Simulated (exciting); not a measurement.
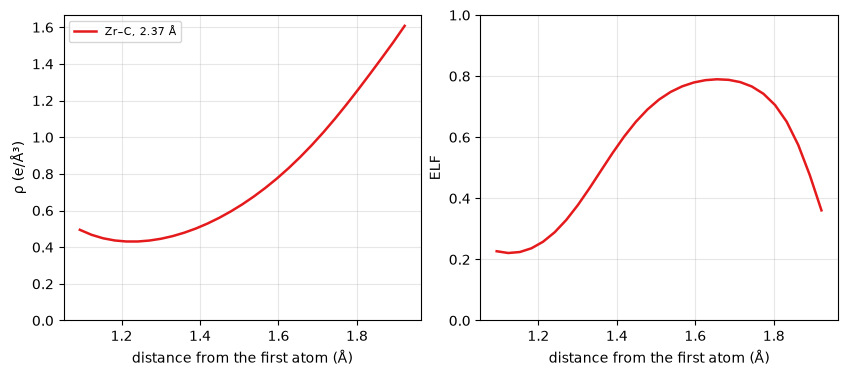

Figure. ZrC. Total electron density and ELF along straight lines between neighbouring atoms. The curves leave out the atomic cores.

Space group Fm-3m.

Theory: exciting sodium, Kohn-Sham DFT of a periodic cell, PBE, all-electron LAPW+lo, shipped species files.

The calculation treats all electrons.

**What can be read from the curves?**

Zr–C (2.37 Å): ρ is about 0.44 e/Å³ halfway; the ELF peaks at about 0.80 in the valence shell of C, 0.7 Å from its nucleus, and is about 0.25 at the midpoint; no localised pair shows between them.

Run time: the PBE single point behind this (2 atoms in its input) took 44 s of wall time on one thread of Intel Xeon Platinum 8488C (Sapphire Rapids). The host was shared with other jobs, which can slow a run.
